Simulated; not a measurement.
## Run report: Fe, phonon calculation (part 1 of 2)

Fe (Im-3m, 1 atom in the cell), computed with DFT, PBEsol, PAW with the program's default frozen-core files, scalar-relativistic; harmonic phonons by finite displacements, spin-polarised.

The structure derives from an entry of the Crystallography Open Database. It belongs to a series of runs on one base structure; here: volume scaled by 1.015, PAW files.

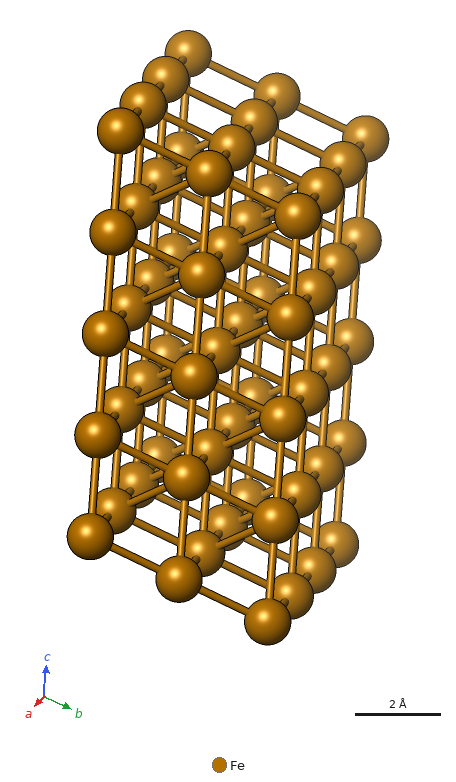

The structure as given in the input (ball-and-stick view of the cell of the calculation, repeated 3 × 2 × 4, seen slightly off an axis).

Input
```yaml
crystal:
  lattice:
    - [-1.40030733459, 1.40030733459, 1.40030733459]
    - [1.40030733459, -1.40030733459, 1.40030733459]
    - [1.40030733459, 1.40030733459, -1.40030733459]
  atoms:
    - { symbol: Fe, position: [0.0, 0.0, 0.0], spin: 2.1 }
magnetization:
  spin_polarized: true
kpoints:
  mp_grid: { grid: [24, 24, 24] }
scf:
  occupations: { method: fermi_dirac, width: 0.08 }
hamiltonian:
  xc: pbesol
  pseudopotentials: { kind: paw }
phonons:
  qmesh: [4, 4, 4]
  qpath:
    path:
      - [0.0, 0.0, 0.0]
      - [0.5, -0.5, 0.5]
      - [0.0, 0.0, 0.5]
      - [0.0, 0.0, 0.0]
      - [0.25, 0.25, 0.25]
      - [0.5, -0.5, 0.5]
      - [0.25, 0.25, 0.25]
      - [0.0, 0.0, 0.5]
    npoints: 6
  temperatures: { t_min: 0, t_max: 1000, t_step: 100 }
```

Hardware: 2 threads of AMD EPYC (Zen 5), 64 GiB of memory available, shared host.

Launched with:
```bash
dft run input.yaml --threads 2 --pin off --max-ram 6144MiB --backend cpu --events-out ev --progress --plain --runs-dir out
```

The program's output
```
Engine: dft, x86_64-unknown-linux-gnu
Pseudopotentials: kind: paw
Pseudopotential: Fe, paw, valence charge 16, recommended cutoff 420 eV (normal), Fe.paw
Functional definition: PBEsol
  exchange = pbesol_x
  correlation = pbesol_c
Crystal: 4 atoms, lattice volume = 43.933 Å³
Basis set: ecut = 420 eV, 857 PW (Γ), FFT grids on a1, a2, a1+2a2+a3, exchange–correlation on 36×54×64 points (8 copies of the dense FFT grid, shifted against one another)
Bands: 44, of which v1, the nominal top of the filled ones, is band 32 counted from 1 (31 counted from 0)
Symmetry: 16 space group operations
k-points: 950 of 3456
Non-local potential: Fe, projectors of the file, l = 0: 3, l = 1: 2, l = 2: 3, l = 3: 1
PAW form: soft (Blöchl's): semilocal exchange-correlation on the pseudo side does not see the compensation charge
PAW frozen core: Fe, regenerated for the run's functional, and the local potential with it (the file was generated under x = pbe(κ = 0.804, μ = 0.2195149727645171), c = pbe(β = 0.06672455060314922))
PAW one-centre angular grid: Fe, 590 points (default); XC on 64 Gauss nodes
Initial density: handed on by an earlier stage of this run
Starting moments: Σ|m| = 8.4 μB on 4 of 4 sites; this step starts from the density that it was given
Initial wavefunctions: those handed on with the density
Functional: x = pbesol(κ = 0.804, μ = 0.12345679012345678), c = pbesol(β = 0.046)
SCF iter   1: F=—  HF=-17795.423689 eV  |F-HF|=—  |Δ(HF+E_count)|=         —  Δρ=1.94e-8 (↑1.94e-8 ↓1.44e-8)  dr2=3.96e-13  dr2_m=3.27e-15  M=8.443 μB ∫|m|=8.795 μB  β_m=0.30  ethr=1.00e-12  ⟨swp⟩=4.2  Hψ=230985  notcnv=0
preconditioner: auto → Kerker (q_TF=auto, 2.905 Å⁻¹)  [metal: Δε(μ)=0.003 eV  Ē_g=7.608 eV  σ=0.080 eV  W_gap=0.01  n_scr=14 (ndim 8)  ℏωp=31.7 eV  f_vac=0.000  D(μ)=3.99/eV (n_scr^D=44)]
spin=Collinear: Kerker preconditioning applied to the charge; magnetization (m = ρ↑ − ρ↓) channel mixes plain (no charge-response kernel on spin).
SCF iter   2: F=-17795.423689 eV  HF=-17795.423689 eV  |F-HF|=0.00e0  |Δ(HF+E_count)|=    0.00e0  Δρ=7.62e-9 (↑7.62e-9 ↓7.18e-9)  dr2=7.37e-14  dr2_m=1.32e-15  M=8.443 μB ∫|m|=8.795 μB  ethr=1.00e-12  ⟨swp⟩=2.1  Hψ=153788  notcnv=0
SCF 1 converged in 2 iterations: F = -17795.423689 eV  dr2 = 7.37e-14
  greatest PAW one-centre occupation: 1.002 electrons in one spin orbital (limit 2), on the Fe atom at site 3 (counted from 0), in its partial waves of l = 1
Symmetry: 2 space group operations
k-points: 950 of 3456 (time reversal used)
iter 1 solved again at ethr=1.25e-7 eV; its pass at ethr=3.10e-3 eV (dr2=8.01e-5 eV) is discarded
SCF iter   1: F=—  HF=-17795.423667 eV  |F-HF|=—  |Δ(HF+E_count)|=         —  Δρ=2.42e-4 (↑1.32e-4 ↓2.42e-4)  dr2=7.92e-5  dr2_m=2.19e-6  M=8.443 μB ∫|m|=8.795 μB  β_m=0.30  ethr=1.25e-7  ⟨swp⟩=2.1  Hψ=308437  notcnv=0  defer=1615
preconditioner: auto → Kerker (q_TF=auto, 2.905 Å⁻¹)  [metal: Δε(μ)=0.002 eV  Ē_g=7.608 eV  σ=0.080 eV  W_gap=0.01  n_scr=14 (ndim 8)  ℏωp=31.7 eV  f_vac=0.000  D(μ)=3.99/eV (n_scr^D=44)]
spin=Collinear: Kerker preconditioning applied to the charge; magnetization (m = ρ↑ − ρ↓) channel mixes plain (no charge-response kernel on spin).
SCF iter   2: F=—  HF=-17795.423666 eV  |F-HF|=—  |Δ(HF+E_count)|=   9.29e-7  Δρ=2.33e-4 (↑2.33e-4 ↓1.69e-4)  dr2=5.30e-5  dr2_m=1.13e-6  M=8.443 μB ∫|m|=8.795 μB  β_m=0.26  ethr=1.24e-7  ⟨swp⟩=1.0  Hψ=79691  notcnv=0  defer=1615
SCF iter   3: F=—  HF=-17795.423656 eV  |F-HF|=—  |Δ(HF+E_count)|=   9.92e-6  Δρ=1.42e-4 (↑7.68e-5 ↓1.42e-4)  dr2=2.98e-5  dr2_m=1.03e-6  M=8.443 μB ∫|m|=8.795 μB  β_m=0.30  ethr=8.29e-8  ⟨swp⟩=1.0  Hψ=79788  notcnv=0  defer=1615
SCF iter   4: F=—  HF=-17795.423658 eV  |F-HF|=—  |Δ(HF+E_count)|=   1.85e-6  Δρ=4.88e-5 (↑4.30e-5 ↓4.88e-5)  dr2=4.83e-6  dr2_m=3.86e-7  M=8.443 μB ∫|m|=8.795 μB  β_m=0.46  ethr=4.65e-8  ⟨swp⟩=1.0  Hψ=79664  notcnv=0  defer=1615
SCF iter   5: F=—  HF=-17795.423659 eV  |F-HF|=—  |Δ(HF+E_count)|=   1.28e-6  Δρ=5.58e-5 (↑3.76e-5 ↓5.58e-5)  dr2=5.04e-6  dr2_m=4.00e-8  M=8.443 μB ∫|m|=8.795 μB  β_m=0.44  ethr=7.54e-9  ⟨swp⟩=2.0  Hψ=107912  notcnv=0  defer=1615
SCF iter   6: F=—  HF=-17795.423659 eV  |F-HF|=—  |Δ(HF+E_count)|=   2.82e-7  Δρ=1.81e-5 (↑1.57e-5 ↓1.81e-5)  dr2=5.29e-7  dr2_m=2.52e-9  M=8.443 μB ∫|m|=8.795 μB  β_m=0.32  ethr=7.54e-9  ⟨swp⟩=1.0  Hψ=79661  notcnv=0  defer=1615
SCF iter   7: F=—  HF=-17795.423659 eV  |F-HF|=—  |Δ(HF+E_count)|=   3.21e-8  Δρ=3.94e-6 (↑3.55e-6 ↓3.94e-6)  dr2=1.38e-8  dr2_m=9.65e-10  M=8.443 μB ∫|m|=8.795 μB  β_m=0.66  ethr=8.26e-10  ⟨swp⟩=1.0  Hψ=79661  notcnv=0  defer=1615
SCF iter   8: F=—  HF=-17795.423659 eV  |F-HF|=—  |Δ(HF+E_count)|=   5.45e-9  Δρ=1.87e-6 (↑1.39e-6 ↓1.87e-6)  dr2=2.47e-9  dr2_m=3.02e-10  M=8.443 μB ∫|m|=8.795 μB  β_m=0.83  ethr=2.15e-11  ⟨swp⟩=2.2  Hψ=140820  notcnv=0  defer=1615
SCF iter   9: F=—  HF=-17795.423659 eV  |F-HF|=—  |Δ(HF+E_count)|=  8.88e-10  Δρ=2.53e-6 (↑1.97e-6 ↓2.53e-6)  dr2=9.35e-9  dr2_m=1.62e-10  M=8.443 μB ∫|m|=8.795 μB  β_m=0.68  ethr=3.86e-12  ⟨swp⟩=2.7  Hψ=133953  notcnv=0  defer=1615  recentre
SCF iter  10: F=—  HF=-17795.423659 eV  |F-HF|=—  |Δ(HF+E_count)|=  4.37e-11  Δρ=2.69e-6 (↑2.12e-6 ↓2.69e-6)  dr2=1.08e-8  dr2_m=1.03e-10  M=8.443 μB ∫|m|=8.795 μB  β_m=0.54  ethr=3.86e-12  ⟨swp⟩=2.1  Hψ=107802  notcnv=0  defer=1615
SCF iter  11: F=—  HF=-17795.423659 eV  |F-HF|=—  |Δ(HF+E_count)|=  5.06e-10  Δρ=3.15e-7 (↑2.98e-7 ↓3.15e-7)  dr2=1.45e-10  dr2_m=5.92e-12  M=8.443 μB ∫|m|=8.795 μB  β_m=0.67  ethr=3.86e-12  ⟨swp⟩=1.6  Hψ=96808  notcnv=0  defer=1615
SCF iter  12: F=—  HF=-17795.423659 eV  |F-HF|=—  |Δ(HF+E_count)|=  4.51e-10  Δρ=3.06e-7 (↑3.06e-7 ↓2.39e-7)  dr2=1.29e-10  dr2_m=1.39e-12  M=8.443 μB ∫|m|=8.795 μB  β_m=0.63  ethr=1.00e-12  ⟨swp⟩=1.0  Hψ=79661  notcnv=0  defer=1615
SCF iter  13: F=—  HF=-17795.423659 eV  |F-HF|=—  |Δ(HF+E_count)|=  7.28e-12  Δρ=1.15e-7 (↑9.63e-8 ↓1.15e-7)  dr2=1.45e-11  dr2_m=1.15e-12  M=8.443 μB ∫|m|=8.795 μB  β_m=0.57  ethr=1.00e-12  ⟨swp⟩=1.0  Hψ=79661  notcnv=0  defer=1615
SCF iter  14: F=-17795.423659 eV  HF=-17795.423659 eV  |F-HF|=0.00e0  |Δ(HF+E_count)|=    0.00e0  Δρ=3.83e-8 (↑3.83e-8 ↓2.41e-8)  dr2=6.21e-13  dr2_m=2.17e-13  M=8.443 μB ∫|m|=8.795 μB  ethr=1.00e-12  ⟨swp⟩=4.4  Hψ=289180  notcnv=0
SCF 2 converged in 14 iterations: F = -17795.423659 eV  dr2 = 6.21e-13
[... from here on the iterations of each SCF are left out, up to the last one ...]
Symmetry: 1 space group operations
k-points: 1732 of 3456 (time reversal used)
preconditioner: auto → Kerker (q_TF=auto, 2.905 Å⁻¹)  [metal: Δε(μ)=0.001 eV  Ē_g=7.608 eV  σ=0.080 eV  W_gap=0.00  n_scr=14 (ndim 8)  ℏωp=31.7 eV  f_vac=0.000  D(μ)=3.99/eV (n_scr^D=44)]
spin=Collinear: Kerker preconditioning applied to the charge; magnetization (m = ρ↑ − ρ↓) channel mixes plain (no charge-response kernel on spin).
SCF 3 converged in 13 iterations: F = -17795.423659 eV  dr2 = 6.21e-12
Basis set: ecut = 420 eV, 833 PW (Γ), FFT grids on a1, a2, 2a1+2a2+a3, exchange–correlation on 36×36×108 points (8 copies of the dense FFT grid, shifted against one another)
Symmetry: 32 space group operations
k-points: 556 of 3456
preconditioner: auto → Kerker (q_TF=auto, 2.905 Å⁻¹)  [metal: Δε(μ)=0.003 eV  Ē_g=7.700 eV  σ=0.080 eV  W_gap=0.01  n_scr=18 (ndim 8)  ℏωp=31.7 eV  f_vac=0.000  D(μ)=3.99/eV (n_scr^D=52)]
spin=Collinear: Kerker preconditioning applied to the charge; magnetization (m = ρ↑ − ρ↓) channel mixes plain (no charge-response kernel on spin).
SCF 4 converged in 2 iterations: F = -17795.423689 eV  dr2 = 8.11e-13
k-points: 914 of 3456 (time reversal used)
preconditioner: auto → Kerker (q_TF=auto, 2.905 Å⁻¹)  [metal: Δε(μ)=0.001 eV  Ē_g=7.701 eV  σ=0.080 eV  W_gap=0.00  n_scr=18 (ndim 8)  ℏωp=31.7 eV  f_vac=0.000  D(μ)=3.99/eV (n_scr^D=52)]
spin=Collinear: Kerker preconditioning applied to the charge; magnetization (m = ρ↑ − ρ↓) channel mixes plain (no charge-response kernel on spin).
SCF 5 converged in 16 iterations: F = -17795.423666 eV  dr2 = 6.82e-13
Symmetry: 4 space group operations
k-points: 556 of 3456 (time reversal used)
preconditioner: auto → Kerker (q_TF=auto, 2.905 Å⁻¹)  [metal: Δε(μ)=0.002 eV  Ē_g=7.700 eV  σ=0.080 eV  W_gap=0.01  n_scr=18 (ndim 8)  ℏωp=31.7 eV  f_vac=0.000  D(μ)=3.99/eV (n_scr^D=52)]
spin=Collinear: Kerker preconditioning applied to the charge; magnetization (m = ρ↑ − ρ↓) channel mixes plain (no charge-response kernel on spin).
[... 60 lines left out ...]
SCF 11 converged in 18 iterations: F = -17795.423652 eV  dr2 = 3.27e-12
spin=Collinear: Kerker preconditioning applied to the charge; magnetization (m = ρ↑ − ρ↓) channel mixes plain (no charge-response kernel on spin).
SCF 12 converged in 10 iterations: F = -17795.423662 eV  dr2 = 4.87e-12
Basis set: ecut = 420 eV, 869 PW (Γ), FFT grids on a1, a2, 3a1−a2+a3, exchange–correlation on 54×54×72 points (8 copies of the dense FFT grid, shifted against one another)
Symmetry: 192 space group operations
k-points: 119 of 3456
preconditioner: auto → Kerker (q_TF=auto, 2.905 Å⁻¹)  [metal: Δε(μ)=0.003 eV  Ē_g=7.594 eV  σ=0.080 eV  W_gap=0.01  n_scr=14 (ndim 8)  ℏωp=31.7 eV  f_vac=0.000  D(μ)=3.99/eV (n_scr^D=58)]
spin=Collinear: Kerker preconditioning applied to the charge; magnetization (m = ρ↑ − ρ↓) channel mixes plain (no charge-response kernel on spin).
SCF 13 converged in 2 iterations: F = -17795.423689 eV  dr2 = 1.60e-13
k-points: 301 of 3456 (time reversal used)
iter 1 solved again at ethr=4.16e-8 eV; its pass at ethr=3.10e-3 eV (dr2=2.66e-5 eV) is discarded
```

Time and hardware: the PBEsol phonon run behind this took 11 min of wall time on 2 threads of AMD EPYC 9R45 (Zen 5). The machine was shared with other jobs. The program was a development build.
